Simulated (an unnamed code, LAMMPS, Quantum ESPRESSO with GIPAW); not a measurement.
# NMR parameters of a model of borosilicate glass, Si3B4Na6O15, part 2 of 2

LAMMPS, the unnamed code and Quantum ESPRESSO with GIPAW; PBE.

So far. Step 3 (Electric field gradients): The largest coupling is 6.9 MHz, on O22 (bridging B-O-Si).

## Step 6: NMR parameters atom by atom

To read the numbers as a spectroscopist would, each atom is sorted by its first and second neighbours.

To turn shieldings into shifts, lines fitted to measured solids are used. 29Si: δ = (307.4 − σ) / 1.249, zero at TMS, fitted to 10 measured sites in Al2Si2O5(OH)4, Al2SiO5, BaSiO3, Li2Si2O5, LiAlSi2O6, Mg3Si4O10(OH)2, SiO2, SrLi2SiO4 and Zn4Si2O7(OH)2·H2O, with a scatter of 1.5 ppm (standard error over the points kept); 11B: δ = (94.1 − σ) / 0.982, zero at BF3·OEt2, fitted to 4 measured sites in BN, Ca(BH4)2, CaB2Si2O8 and Na2Al2B2O7, with a scatter of 0.18 ppm (standard error over the points kept); 23Na: δ = (557.0 − σ) / 1.351, zero at aqueous Na+, fitted to 4 measured sites in Na2S, NaCl, NaF and NaOH, with a scatter of 2.5 ppm (standard error over the points kept); 17O: δ = (262.5 − σ) / 1.175, zero at liquid water, fitted to 6 measured sites in Al2O3, Li2SO4·H2O, MgO and SiO2, with a scatter of 5.3 ppm (standard error over the points kept). Those crystals were relaxed in atoms and cell by the unnamed code on the PAW set used for this model (soft_2). The σ that goes into the lines is σ_iso plus the shape term of a spherical sample, 7.2 ppm here. The silicon line rests on four-coordinate oxides alone. NaBH4 (an ordered model of a disordered phase, 8 ppm off the line) was left out of the boron fit. Of the shifts, some of 23Na (fitted from 7.17 to 49.8 ppm) lie beyond the fitted range, where the error can exceed the scatter.

The shape term of the log (7.25 ppm) is taken off the shieldings. Neighbours count within bond cut-offs, each next neighbour once, also across a shared edge; Qn counts bridges to any network cation, and angles are those at anions between two network cations; modifiers count anions within a fixed reach (Li 2.6, Na and Ca 3.0, Sr 3.2, Ba 3.4, K 3.45 Å to O), and bonds to H stay out of an anion's mean; (×n) marks like atoms. Qn is a tetrahedron with n bridging anions; a number in brackets is a coordination number. C_Q is for 11B, 23Na and 17O.

```csv
atom,surroundings,further,mean bond (Å),bridge angle (°),σ_iso (ppm),span (ppm),δ_iso (ppm),C_Q (MHz),η_Q
Si1,Q3,next 3 B,1.656,138,409.4,159.4,-87.5,-,-
Si2,Q3,next 3 B,1.654,136,409.0,142.2,-87.2,-,-
Si3,Q2,next 2 B,1.650,135,403.1,164.6,-82.5,-,-
B4,B[3],"next 1 B, 2 Si",1.380,134,71.5,3.7,15.6,2.58,0.05
B5,B[3],"next 1 B, 2 Si",1.389,128,70.2,26.7,16.9,2.56,0.26
B6,B[3],"next 1 B, 2 Si",1.381,141,77.0,19.6,10.0,2.26,0.22
B7,B[4],"next 1 B, 2 Si",1.517,132,84.3,59.7,2.6,-1.77,0.16
Na8,Na[4],-,2.347,-,528.2,56.1,15.9,5.98,1.00
Na9,Na[5],-,2.487,-,545.7,27.5,3.0,-3.16,0.16
Na10,Na[6],-,2.455,-,526.0,41.8,17.5,4.51,0.97
Na11,Na[4],-,2.474,-,545.3,29.6,3.3,3.20,0.67
Na12,Na[5],-,2.446,-,546.7,35.7,2.3,3.22,0.68
Na13,Na[5],-,2.428,-,533.3,52.2,12.1,-5.77,0.71
O14,bridging B-O-B,near 1 Na,1.468,133,136.8,-,100.8,-5.84,0.97
O15,bridging B-O-Si,near 1 Na,1.566,149,167.5,-,74.7,-6.79,0.05
O16,bridging B-O-Si,near 1 Na,1.530,142,163.9,-,77.7,-6.07,0.52
O17,bridging B-O-B,near 2 Na,1.400,124,152.9,-,87.1,-6.50,0.71
O18,bridging B-O-Si,near 2 Na,1.559,124,154.0,-,86.2,-5.55,0.71
O19,non-bridging Si-O,near 3 Na,1.600,-,232.5,-,19.4,-3.06,0.35
O20,bridging B-O-Si,near 2 Na,1.531,136,145.4,-,93.5,-5.16,0.35
O21,non-bridging Si-O,near 3 Na,1.590,-,193.3,-,52.7,-3.35,0.40
O22,bridging B-O-Si,near 2 Na,1.548,157,178.2,-,65.5,-6.89,0.52
O23,bridging B-O-Si,-,1.516,143,149.2,-,90.2,-6.06,0.50
O24,non-bridging Si-O,near 3 Na,1.614,-,206.5,-,41.5,-2.74,0.40
O25,bridging B-O-Si,near 1 Na,1.552,128,163.0,-,78.5,5.99,0.98
O26,non-bridging Si-O,near 3 Na,1.588,-,207.9,-,40.3,-3.30,0.37
O27,non-bridging B-O,near 2 Na,1.346,-,192.1,-,53.7,-3.53,0.48
O28,bridging B-O-Si,near 3 Na,1.640,115,175.1,-,68.2,-4.68,0.83
```

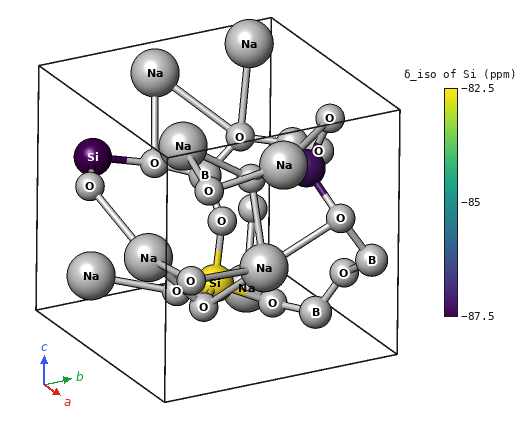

The Si atoms coloured by δ_iso. Some periodic images of atoms are drawn too.

Gathered by surroundings (P_Q = |C_Q| (1 + η²/3)^½):

```csv
nucleus,surroundings,atoms,scale,mean (ppm),range (ppm),mean P_Q (MHz)
29Si,Q2,1,δ_iso,-82.5,-,-
29Si,Q3,2,δ_iso,-87.3,-87.5 to -87.2,-
11B,B[3],3,δ_iso,14.2,10.0 to 16.9,2.48
11B,B[4],1,δ_iso,2.6,-,1.78
23Na,Na[6],1,δ_iso,17.5,-,5.17
23Na,Na[4],2,δ_iso,9.6,3.3 to 15.9,5.17
23Na,Na[5],3,δ_iso,5.8,2.3 to 12.1,4.29
17O,bridging B-O-B,2,δ_iso,94.0,87.1 to 100.8,6.86
17O,bridging B-O-Si,8,δ_iso,79.3,65.5 to 93.5,6.25
17O,non-bridging B-O,1,δ_iso,53.7,-,3.66
17O,non-bridging Si-O,4,δ_iso,38.5,19.4 to 52.7,3.19
```

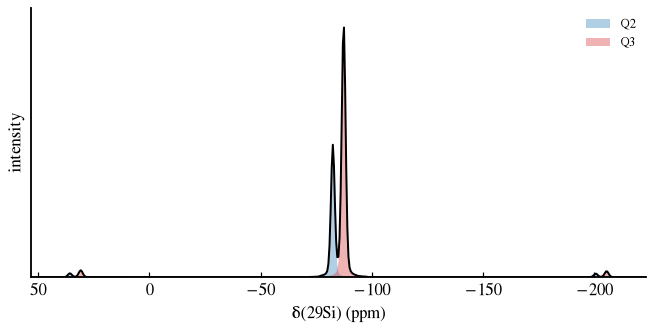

Simulated spectrum: 29Si MAS at 20 kHz, 20 T (169.3 MHz), lines broadened by 2 ppm; rigid lattice, with dipolar and J couplings left out. Well-separated maxima, weaker and overlapping ones left out (ppm: height): -82.5: 0.53, -87.5: 1.00. Spinning sidebands lie 118 ppm apart.

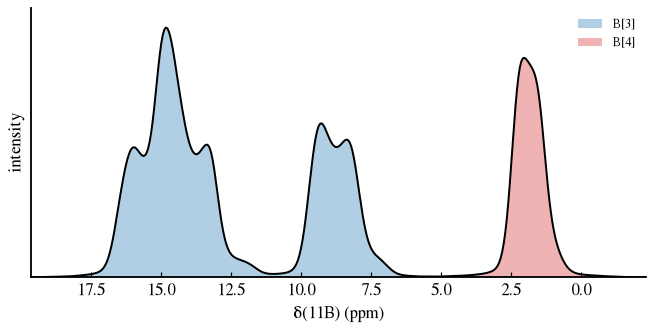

Simulated spectrum: 11B fast MAS, 23.5 T (321.1 MHz), central transition to second order, lines broadened by 0.6 ppm; rigid lattice, with dipolar and J couplings and satellite transitions left out. Well-separated maxima, weaker and overlapping ones left out (ppm: height): 14.8: 1.00, 9.3: 0.62, 2.0: 0.88.

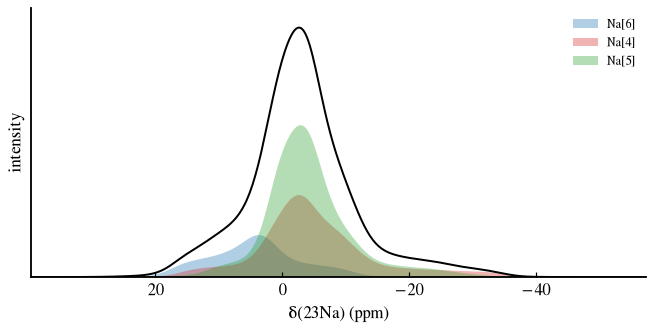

Simulated spectrum: 23Na fast MAS, 20 T (225.4 MHz), central transition to second order, lines broadened by 5 ppm; rigid lattice, with dipolar and J couplings and satellite transitions left out. Well-separated maxima, weaker and overlapping ones left out (ppm: height): -2.7: 1.00.

## Step 7: Beside measured glasses

The compositions differ from the model's, so these are comparisons of like units and no test of the model as a whole.

```csv
nucleus,unit,quantity,"model, mean",atoms,measured,in,source
11B,B[3],δ_iso,14.2 ppm,3,17.4 ppm,0.124Na2O–0.124CaO–0.501B2O3–0.251SiO2,“Improved Magnetization Transfers among Quadrupolar Nuclei in Two-Dimensional Homonuclear Correlation NMR Experiments Applied to Inorganic Network Structures” (2020; pmc:7024165)
11B,B[3],P_Q,2.48 MHz,3,2.66 MHz,0.124Na2O–0.124CaO–0.501B2O3–0.251SiO2,“Improved Magnetization Transfers among Quadrupolar Nuclei in Two-Dimensional Homonuclear Correlation NMR Experiments Applied to Inorganic Network Structures” (2020; pmc:7024165)
11B,B[4],δ_iso,2.6 ppm,1,0.4 ppm,0.124Na2O–0.124CaO–0.501B2O3–0.251SiO2,“Improved Magnetization Transfers among Quadrupolar Nuclei in Two-Dimensional Homonuclear Correlation NMR Experiments Applied to Inorganic Network Structures” (2020; pmc:7024165)
```

## Step 8: Summary of results

| Property | Result |
| --- | --- |
| non-bridging anions per network cation | 0.71 |
| share of four-coordinate boron | 1 of 4 |
| 29Si in Q2 | 1 atom, mean δ_iso -82.5 ppm |
| 29Si in Q3 | 2 atoms, mean δ_iso -87.3 ppm |
| 11B, B with 3 neighbours | 3 atoms, mean δ_iso 14.2 ppm, mean P_Q 2.48 MHz |
| 11B, B with 4 neighbours | 1 atom, mean δ_iso 2.6 ppm, mean P_Q 1.78 MHz |
| 23Na, Na with 6 neighbours | 1 atom, mean δ_iso 17.5 ppm, mean P_Q 5.17 MHz |
| 23Na, Na with 4 neighbours | 2 atoms, mean δ_iso 9.6 ppm, mean P_Q 5.17 MHz |
| 23Na, Na with 5 neighbours | 3 atoms, mean δ_iso 5.8 ppm, mean P_Q 4.29 MHz |
| 17O, bridging B-O-B | 2 atoms, mean δ_iso 94.0 ppm, mean P_Q 6.86 MHz |
| 17O, bridging B-O-Si | 8 atoms, mean δ_iso 79.3 ppm, mean P_Q 6.25 MHz |
| 17O, non-bridging B-O | 1 atom, mean δ_iso 53.7 ppm, mean P_Q 3.66 MHz |
| 17O, non-bridging Si-O | 4 atoms, mean δ_iso 38.5 ppm, mean P_Q 3.19 MHz |

In words: The 28 atoms fall into 11 classes of surroundings; 29Si covers δ_iso -87.5 to -82.5 ppm over Q2 and Q3. The mean 29Si shift falls with the number of bridging anions, by 5 ppm per bridge from Q2 to Q3, the order on which Qn assignments rest, though with so few atoms angles weigh in as well. Higher coordination shields B: the mean shift drops by 12 ppm for each further neighbour, judged on single atoms in some classes. The 23Na classes overlap, and bond length explains only part of their spread (correlation with the shift -0.61 over 6 atoms). Non-bridging oxygens have smaller couplings than bridging ones (mean P_Q 3.3 against 6.4 MHz), as their bonds to the modifiers are more ionic. The cell shrank by 0.2 % in volume. Of the shifts compared, 11B in B[3] lies farthest from the measured value, by 3.2 ppm, and 11B in B[4] nearest, by 2.2 ppm. The shares of structural units belong to this one small cell, cooled at 100 K/ps, and are not those of a real glass; strain and the lack of motion tend to raise C_Q of tetrahedral and modifier sites. Four-coordinate boron with a non-bridging oxygen, which this model holds, is rare in real glasses and comes from the quench potential. In tests on four oxide crystals this set-up gave field gradients 4 to 9 % above those of a second PAW code at oxygen, and 6 % below at Al in corundum. The relaxation stopped short of its force tolerance, so the values carry some ppm of added noise. The response used a single k-point, (¼, ¼, ¼). In tests on three oxide cells of about 25 atoms that left errors of 1 to 3.5 ppm on Si and Al, under 1 ppm on B, Li and H and 5 to 12 ppm on O (r.m.s., against a shifted 2×2×2 mesh); other nuclei were not tested. Spans missed by up to 10 ppm on Si and Al and by tens of ppm on O, so none are given for anions.

Wall times in the study that this comes from, which may hold more runs than are used here (Na6Si3B4O15, 28 atoms), on shared hosts:

| program | run | level | k-mesh | cutoff | hardware | wall time |
| --- | --- | --- | --- | --- | --- | --- |
| unnamed code | cell relaxation | PBE | 1×1×1 | 420 eV | 4 threads of Arm Neoverse V2 | 22 s |
| unnamed code | SCF and fields at the nuclei | PBE | 2×2×2 | 420 eV | 2 threads of Intel Xeon at 2.30GHz | 12 s |

Each time is that of one step. Some steps read the files of earlier runs, which need not all be listed here.

[Logs are printed without paths, hosts, clocks, repeated set-up lines and the standing remarks that a program may print on its own settings, such as how far it seeks lower states.]

[Hosts, paths, dates, database ids (printed as entryN), source tags and the programs' standing remarks are cut or masked in the printed files.]

[Where a shifted k mesh is named, it is that of the shielding runs; field gradients and relaxations by the unnamed code can have run on the unshifted mesh.]

[This study's Quantum ESPRESSO runs used a patched development version (8.0dev).]
